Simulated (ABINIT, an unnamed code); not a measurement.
## Mo (Im-3m): electron-phonon coupling

Wanted: the coupling constant λ of Mo (Im-3m) at ambient pressure.

Calculated with ABINIT 10.8.3; DFT PBE, scalar-relativistic, plane waves, PseudoDojo norm-conserving pseudopotentials.

### Step 1. Starting point

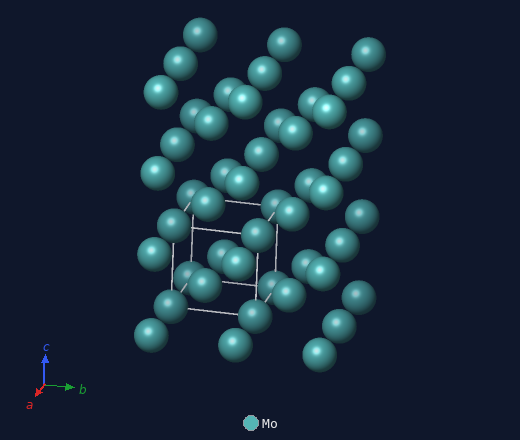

The starting structure, seen slightly off an axis (molybdenum teal). 2×2×3 cells are drawn. This picture shows the conventional cell, with its axes. Some periodic images of atoms are drawn too.

As a file:

```cif
data_structure
_symmetry_space_group_name_H-M 'Im-3m'
_symmetry_Int_Tables_number 229
_cell_length_a 3.1468
_cell_length_b 3.1468
_cell_length_c 3.1468
_cell_angle_alpha 90.000
_cell_angle_beta 90.000
_cell_angle_gamma 90.000
_cell_volume 31.16
loop_
_atom_site_label
_atom_site_type_symbol
_atom_site_symmetry_multiplicity
_atom_site_Wyckoff_symbol
_atom_site_fract_x
_atom_site_fract_y
_atom_site_fract_z
_atom_site_occupancy
Mo1 Mo 2 a 0.00000 0.00000 0.00000 1
```

### Step 2. A first look

A first run with smearing and empty bands tells whether the crystal has a gap, which decides between fixed occupations and smearing later on.

probe.abi

```
# ground state
tolvrs 1.0d-08
prtden 1
prtwf 1

# basis, mesh and filling
ecut 36.0
ngkpt 8 8 8
nshiftk 1
shiftk 0.0 0.0 0.0
istwfk *1
occopt 7
tsmear 0.005
nband 13
nstep 100
diemac 9.0
prtebands 0
prtgsr 0

# cell and atoms
acell 5.149947249 5.149947249 5.149947249
rprim 
    -0.5773502692 0.5773502692 0.5773502692
    0.5773502692 -0.5773502692 0.5773502692
    0.5773502692 0.5773502692 -0.5773502692
ntypat 1
znucl 42
natom 1
typat 1
xred 
    0.0 0.0 0.0
pp_dirpath "./pseudo"
pseudos "Mo.upf"
```

On the command line:

```console
> OMP_NUM_THREADS=1 mpirun -n 16 abinit probe.abi > probe.log
```

Numbers of over 12 decimals in the logs are rounded to 6 here.

probe.abo, the main output file:

```text
[banners, grids, parts of the stress and lines that vanish by symmetry left out]
- input  file    -> probe.abi
- output file    -> probe.abo
- root for input  files -> probei
[...]
Symmetries : space group Im -3 m (#229); Bravais cI (body-center cubic)
[...]
mpw =        1094          nfft =       27000          nkpt =          29
[...]
== DATASET  1 ==================================================================
[...]
-    --> not optimal distribution: autoparal keyword recommended in input file <--
[...]
cutoff_energies: {ecut:  36.0, pawecutdg:  -1.0, }
[...]
ETOT  1  -70.235672926863    -7.024E+01 1.224E-01 1.016E+02
 ETOT  2  -70.270530204145    -3.486E-02 7.007E-03 3.117E+01
 ETOT  3  -70.277712046980    -7.182E-03 1.444E-02 3.729E-03
 ETOT  4  -70.277715170249    -3.123E-06 6.971E-04 6.747E-05
 ETOT  5  -70.277715185178    -1.493E-08 9.217E-04 1.983E-07
 ETOT  6  -70.277715185210    -3.176E-11 1.326E-04 2.555E-10
 At SCF step    6       vres2   =  2.55E-10 < tolvrs=  1.00E-08 =>converged.
[...]
sigma(1 1)= -1.28347884E-04  sigma(3 2)=  0.00000000E+00
  sigma(2 2)= -1.28347884E-04  sigma(3 1)=  0.00000000E+00
  sigma(3 3)= -1.28347884E-04  sigma(2 1)=  0.00000000E+00
[...]
convergence: {deltae: -3.176E-11, res2:  2.555E-10, residm:  1.326E-04, diffor: null, }
etotal    :  -7.02777152E+01
[...]
sigma(1 1)= -1.28347884E-04  sigma(3 2)=  0.00000000E+00
  sigma(2 2)= -1.28347884E-04  sigma(3 1)=  0.00000000E+00
  sigma(3 3)= -1.28347884E-04  sigma(2 1)=  0.00000000E+00
[...]
- sigma(1 1)= -3.77612512E+00  sigma(3 2)=  0.00000000E+00
- sigma(2 2)= -3.77612512E+00  sigma(3 1)=  0.00000000E+00
- sigma(3 3)= -3.77612512E+00  sigma(2 1)=  0.00000000E+00
[...]
fcart     -0.0000000000E+00 -0.0000000000E+00 -0.0000000000E+00
           strten     -1.2834788396E-04 -1.2834788396E-04 -1.2834788396E-04
================================================================================

[key lines of the parts left out:]
pressure_GPa:   3.7761E+00
```

The job ended after 2.2 s (16 MPI ranks of Arm Neoverse V2, shared host).

Numbers from this step:

* volume per atom: 15.58 Å³
* pressure: 3.776 GPa
* gap on the k-mesh: 0 eV

No gap opens on this mesh, so smearing is kept; the printed pressure holds the stress of the finite basis too.

### Step 3. Relaxation

The harmonic expansion needs vanishing forces, and a free crystal bears no stress, so cell and atoms are brought to rest. Stress is more sensitive to the basis than forces are: the last 3 Ha under the cutoff are smoothed with ecutsm, and the cutoff is raised above that of the later runs.

relax.abi

```
# relaxation
ionmov 2
optcell 2
dilatmx 1.08
ntime 40
tolmxf 1.0d-05
tolvrs 1.0d-14
prtwf 0
prtden 0
chksymtnons 0

# basis, mesh and filling
ecut 44.0
ecutsm 3.0
ngkpt 12 12 12
nshiftk 1
shiftk 0.0 0.0 0.0
istwfk *1
occopt 7
tsmear 0.01
nband 13
nstep 100
diemac 1000000.0
prtebands 0
prtgsr 0

# cell and atoms
acell 5.149947249 5.149947249 5.149947249
rprim 
    -0.5773502692 0.5773502692 0.5773502692
    0.5773502692 -0.5773502692 0.5773502692
    0.5773502692 0.5773502692 -0.5773502692
ntypat 1
znucl 42
natom 1
typat 1
xred 
    0.0 0.0 0.0
pp_dirpath "./pseudo"
pseudos "Mo.upf"
```

On the command line:

```console
> OMP_NUM_THREADS=1 mpirun -n 16 abinit relax.abi > relax.log
```

relax.abo, the main output file:

```text
[banners, grids, parts of the stress and lines that vanish by symmetry left out]
- input  file    -> relax.abi
- output file    -> relax.abo
- root for input  files -> relaxi
[...]
Symmetries : space group Im -3 m (#229); Bravais cI (body-center cubic)
[...]
mpw =        1878          nfft =       46656          nkpt =          72
[...]
== DATASET  1 ==================================================================
[...]
cutoff_energies: {ecut:  44.0, pawecutdg:  -1.0, }
[...]
ETOT  1  -70.235083522758    -7.024E+01 1.894E-01 1.669E+02
 ETOT  2  -70.274634982502    -3.955E-02 2.433E-02 3.565E+01
 ETOT  3  -70.279311839931    -4.677E-03 4.921E-03 4.668E-03
 ETOT  4  -70.279313245540    -1.406E-06 2.815E-03 8.945E-05
 ETOT  5  -70.279313255929    -1.039E-08 1.699E-03 4.029E-07
[...]
At SCF step    8       vres2   =  2.38E-15 < tolvrs=  1.00E-14 =>converged.
[...]
sigma(1 1)= -1.26455377E-04  sigma(3 2)=  0.00000000E+00
  sigma(2 2)= -1.26455377E-04  sigma(3 1)=  0.00000000E+00
  sigma(3 3)= -1.26455377E-04  sigma(2 1)=  0.00000000E+00
[...]
convergence: {deltae: -4.121E-13, res2:  2.376E-15, residm:  5.733E-04, diffor: null, }
etotal    :  -7.02793133E+01
[...]
ETOT  1  -70.278920423564    -7.028E+01 2.224E-04 3.893E+00
[...]
At SCF step    8       vres2   =  3.22E-16 < tolvrs=  1.00E-14 =>converged.
[...]
sigma(1 1)= -2.19595793E-05  sigma(3 2)=  0.00000000E+00
  sigma(2 2)= -2.19595793E-05  sigma(3 1)=  0.00000000E+00
  sigma(3 3)= -2.19595793E-05  sigma(2 1)=  0.00000000E+00
[...]
convergence: {deltae: -1.364E-12, res2:  3.216E-16, residm:  2.420E-06, diffor: null, }
etotal    :  -7.02794018E+01
[...]
ETOT  1  -70.279382583023    -7.028E+01 2.994E-06 1.774E-01
[...]
At SCF step    7       vres2   =  1.25E-15 < tolvrs=  1.00E-14 =>converged.
[...]
sigma(1 1)= -3.92294552E-07  sigma(3 2)=  0.00000000E+00
  sigma(2 2)= -3.92294552E-07  sigma(3 1)=  0.00000000E+00
  sigma(3 3)= -3.92294552E-07  sigma(2 1)=  0.00000000E+00
[...]
convergence: {deltae: -3.126E-12, res2:  1.248E-15, residm:  1.422E-07, diffor: null, }
etotal    :  -7.02794046E+01
[...]
ETOT  1  -70.279404626938    -7.028E+01 2.468E-07 5.901E-05
[...]
ETOT  5  -70.279404634280     6.963E-13 4.009E-08 1.296E-13
 ETOT  6  -70.279404634282    -2.245E-12 2.706E-08 5.389E-16
 At SCF step    6       vres2   =  5.39E-16 < tolvrs=  1.00E-14 =>converged.
[...]
sigma(1 1)= -1.25066349E-09  sigma(3 2)=  0.00000000E+00
  sigma(2 2)= -1.25066347E-09  sigma(3 1)=  0.00000000E+00
  sigma(3 3)= -1.25066348E-09  sigma(2 1)=  0.00000000E+00
[...]
convergence: {deltae: -2.245E-12, res2:  5.389E-16, residm:  2.706E-08, diffor: null, }
etotal    :  -7.02794046E+01
[...]
At Broyd/MD step   4, gradients are converged :
[...]
sigma(1 1)= -1.25066349E-09  sigma(3 2)=  0.00000000E+00
  sigma(2 2)= -1.25066347E-09  sigma(3 1)=  0.00000000E+00
  sigma(3 3)= -1.25066348E-09  sigma(2 1)=  0.00000000E+00
[...]
- sigma(1 1)= -3.67957902E-05  sigma(3 2)=  0.00000000E+00
- sigma(2 2)= -3.67957897E-05  sigma(3 1)=  0.00000000E+00
- sigma(3 3)= -3.67957898E-05  sigma(2 1)=  0.00000000E+00
[...]
fcart     -0.0000000000E+00 -0.0000000000E+00 -0.0000000000E+00
           strten     -1.2506634894E-09 -1.2506634721E-09 -1.2506634756E-09
================================================================================

[key lines of the parts left out:]
pressure_GPa:   3.6796E-05
Total energy (etotal) [Ha]= -7.02794046342821E+01
```

It took 11 s on 16 MPI ranks; 3 min of CPU time.

Step by step:

| step | energy less that of the first step (eV) | largest force (eV/Å) | volume (Å³) |
| --- | --- | --- | --- |
| 1 | 0.0000 | 0.0000 | 15.58 |
| 2 | -0.0024 | 0.0000 | 15.76 |
| 3 | -0.0025 | 0.0000 | 15.80 |
| 4 | -0.0025 | 0.0000 | 15.80 |

| conventional cell, symmetrised | before | after | change |
| --- | --- | --- | --- |
| a (Å) | 3.147 | 3.161 | +0.5 % |
| b (Å) | 3.147 | 3.161 | +0.5 % |
| c (Å) | 3.147 | 3.161 | +0.5 % |
| volume (Å³/atom) | 15.58 | 15.80 | +1.4 % |

Final coordinates:

```cif
data_structure
_symmetry_space_group_name_H-M 'P 1'
_symmetry_Int_Tables_number 1
_cell_length_a 2.7378
_cell_length_b 2.7378
_cell_length_c 2.7378
_cell_angle_alpha 109.471
_cell_angle_beta 109.471
_cell_angle_gamma 109.471
_cell_volume 15.80
loop_
_atom_site_label
_atom_site_type_symbol
_atom_site_fract_x
_atom_site_fract_y
_atom_site_fract_z
_atom_site_occupancy
Mo1 Mo 0.00000 0.00000 0.00000 1
```

Numbers from this step:

```
volume per atom : 15.80 Å³
pressure        : 3.68e-5 GPa
```

The volume changes by +1.4 % in this run and stands +1.4 % from the first cell.

### Step 4. Ground state

The response is built on these wavefunctions, so the potential is converged far more tightly than an energy would need. Smearing stays on, as the first look found no gap above 0.3 eV.

gs.abi

```
# ground state
tolvrs 1.0d-16
prtden 1
prtwf 1

# basis, mesh and filling
ecut 36.0
ngkpt 12 12 12
nshiftk 1
shiftk 0.0 0.0 0.0
istwfk *1
occopt 7
tsmear 0.01
nband 13
nstep 100
diemac 1000000.0
prtebands 0
prtgsr 0

# cell and atoms
acell 5.173722897 5.173722897 5.173722897
rprim 
    -0.5773502692 0.5773502692 0.5773502692
    0.5773502692 -0.5773502692 0.5773502692
    0.5773502692 0.5773502692 -0.5773502692
ntypat 1
znucl 42
natom 1
typat 1
xred 
    0.0 0.0 0.0
pp_dirpath "./pseudo"
pseudos "Mo.upf"
```

On the command line:

```console
> OMP_NUM_THREADS=1 mpirun -n 16 abinit gs.abi > gs.log
```

gs.abo, the main output file:

```text
[banners, grids, parts of the stress and lines that vanish by symmetry left out]
- input  file    -> gs.abi
- output file    -> gs.abo
- root for input  files -> gsi
[...]
Symmetries : space group Im -3 m (#229); Bravais cI (body-center cubic)
[...]
mpw =        1144          nfft =       27000          nkpt =          72
[...]
== DATASET  1 ==================================================================
[...]
cutoff_energies: {ecut:  36.0, pawecutdg:  -1.0, }
[...]
ETOT  1  -70.234266396583    -7.023E+01 1.480E-01 1.016E+02
 ETOT  2  -70.273901157445    -3.963E-02 2.074E-01 2.341E+01
 ETOT  3  -70.279266967940    -5.366E-03 1.213E-02 2.797E-03
 ETOT  4  -70.279269127103    -2.159E-06 1.454E-03 9.515E-05
 ETOT  5  -70.279269147462    -2.036E-08 8.601E-04 3.334E-07
 ETOT  6  -70.279269147526    -6.474E-11 5.595E-04 2.421E-10
 ETOT  7  -70.279269147525     9.095E-13 3.115E-04 9.676E-12
 ETOT  8  -70.279269147523     2.302E-12 2.589E-04 8.764E-16
 ETOT  9  -70.279269147525    -2.331E-12 1.612E-04 1.522E-17
 At SCF step    9       vres2   =  1.52E-17 < tolvrs=  1.00E-16 =>converged.
[...]
sigma(1 1)=  1.93204530E-05  sigma(3 2)=  0.00000000E+00
  sigma(2 2)=  1.93204530E-05  sigma(3 1)=  0.00000000E+00
  sigma(3 3)=  1.93204530E-05  sigma(2 1)=  0.00000000E+00
[...]
convergence: {deltae: -2.331E-12, res2:  1.522E-17, residm:  1.612E-04, diffor: null, }
etotal    :  -7.02792691E+01
[...]
sigma(1 1)=  1.93204530E-05  sigma(3 2)=  0.00000000E+00
  sigma(2 2)=  1.93204530E-05  sigma(3 1)=  0.00000000E+00
  sigma(3 3)=  1.93204530E-05  sigma(2 1)=  0.00000000E+00
[...]
- sigma(1 1)=  5.68427352E-01  sigma(3 2)=  0.00000000E+00
- sigma(2 2)=  5.68427352E-01  sigma(3 1)=  0.00000000E+00
- sigma(3 3)=  5.68427352E-01  sigma(2 1)=  0.00000000E+00
[...]
fcart     -0.0000000000E+00 -0.0000000000E+00 -0.0000000000E+00
           strten      1.9320452981E-05  1.9320452981E-05  1.9320452981E-05
================================================================================

[key lines of the parts left out:]
pressure_GPa:  -5.6843E-01
```

It took 3.5 s on 16 MPI ranks.

This step gave:

```
pressure : -0.5684 GPa
```

The cell stands at -0.57 GPa: the relaxation ran with a smoothed and higher cutoff, and the difference is a stress of the finite basis.

(Continued in part 2 of 7.)

[Host names and launcher messages were left out of these logs when they were recorded.]

[Logs are printed without paths, hosts, clocks, repeated set-up lines and the standing remarks that a program may print on its own settings, such as how far it seeks lower states.]

[Hosts, paths, dates, database ids (printed as entryN), source tags and the programs' standing remarks are cut or masked in the printed files.]
